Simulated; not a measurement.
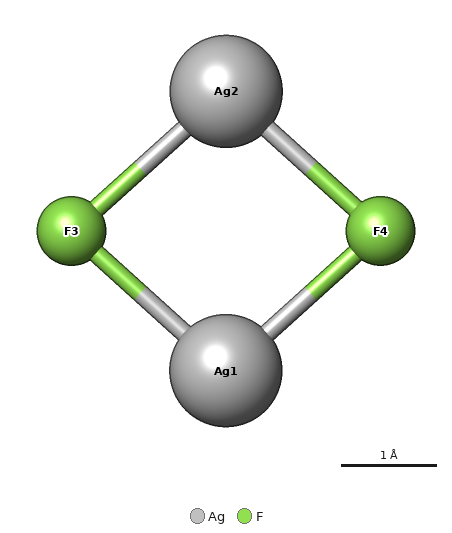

**Figure 1.** The input geometry (ball-and-stick view, seen on its broad side; atoms are numbered from 1 in the order of the input). Sticks mark near contacts. Bond lengths as drawn: Ag–F 2.19 to 2.20 Å.

**Single-point calculation of Ag$_{2}$F$_{2}$**

Ag$_{2}$F$_{2}$, multiplicity 3, computed with UKS r2SCANh-D4/def2-TZVP.

The geometry comes from this level: PBE-D4/def2-TZVP.

## The input
```yaml
crystal:
  periodic: [false, false, false]
  atoms:
    - {symbol: Ag, position_ang: [-0.725800, 0.152828, -1.269181]}
    - {symbol: Ag, position_ang: [0.725808, -0.152820, 1.268892]}
    - {symbol: F, position_ang: [-0.260629, -1.608624, -0.044952]}
    - {symbol: F, position_ang: [0.260621, 1.608616, 0.045250]}
basis:
  gaussian: {orbitals: def2-TZVP, initial_orbitals: start.molden}
magnetization: {spin_polarized: true, initial_magnetization: 2}
hamiltonian: {xc: {name: r2SCANh}, dispersion: d4}
scf: {omitted_lower_state_checks: [starts]}
output: {orbitals: {seedname: orbitals}}
```

Hardware: 4 threads of Arm Neoverse V2, 23 GiB of memory available, shared host.

Command:
```bash
dft run in.yaml --threads 4 --pin off --events-out ev --progress --plain --max-ram 3916MiB
```

## The program's output
```
Functional definition: r2SCANh
  name "r2SCANh"
  cite "Bursch, Neugebauer, Ehlert & Grimme, J. Chem. Phys. 156, 134105 (2022) doi:10.1063/5.0086040"
  cite "Furness, Kaplan, Ning, Perdew & Sun, J. Phys. Chem. Lett. 11, 8208 (2020) doi:10.1021/acs.jpclett.0c02405"
  cite "Furness, Kaplan, Ning, Perdew & Sun, J. Phys. Chem. Lett. 11, 9248 (2020) doi:10.1021/acs.jpclett.0c03077"
  parent r2scan
  parameter a = 0.1
  parameter k0 = 0.174
  parameter k1 = 0.065
  parameter a1 = 4.9479
  exchange = (1 - a)*r2scan_x(k0 = k0, k1 = k1, a1 = a1) + a*exact_x
  correlation = r2scan_c
these checks for a lower state are left out or cut short: starts
1018 factors; their error is unknown
mean field evaluation 1: about -13433.0900 eV, gradient 2.7e0 eV
mean field evaluation 2: about -13433.1238 eV, gradient 1.2e-1 eV
mean field evaluation 4: about -13433.1622 eV, gradient 4.8e-2 eV
mean field evaluation 8: about -13433.1624 eV, gradient 3.0e-4 eV
mean field evaluation 16: about -13433.1624 eV, gradient 4.3e-6 eV
mean field -13433.16239377 eV, -493.6596126465 hartree, gradient 4.3e-6 eV, S^2 2.007461; 0 other end points of the search recorded, 0 dependent functions left out
reference -13433.16242000 eV, -493.6596136105 hartree; 29, 27 occupied and 113, 115 virtual orbitals, 1018 factors
Total energy: -13433.18654403 eV, -493.6605001523 hartree
Checks for a lower state left out: starts
```

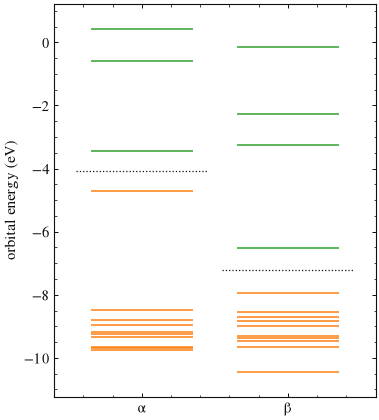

**Figure 2.** Orbital energies near the frontier for α and β spins; the dotted line parts filled from empty levels, and levels within 0.02 eV of each other stand side by side. α: highest filled −4.72 eV, lowest empty −3.45 eV, 1.27 eV apart; β: highest filled −7.95 eV, lowest empty −6.51 eV, 1.44 eV apart.

## Results in brief

- outcome: converged
- total energy: −13433.1865 eV
- mean-field energy: −13433.1624 eV
- dispersion energy: −0.0241 eV
- ⟨S²⟩: 2.007
- SCF solution under orbital rotations: stable
- HOMO (either spin): −4.72 eV
- LUMO (either spin): −6.51 eV
- wall time: 15 s (CPU time 57 s)
- peak memory: 0.7 GiB
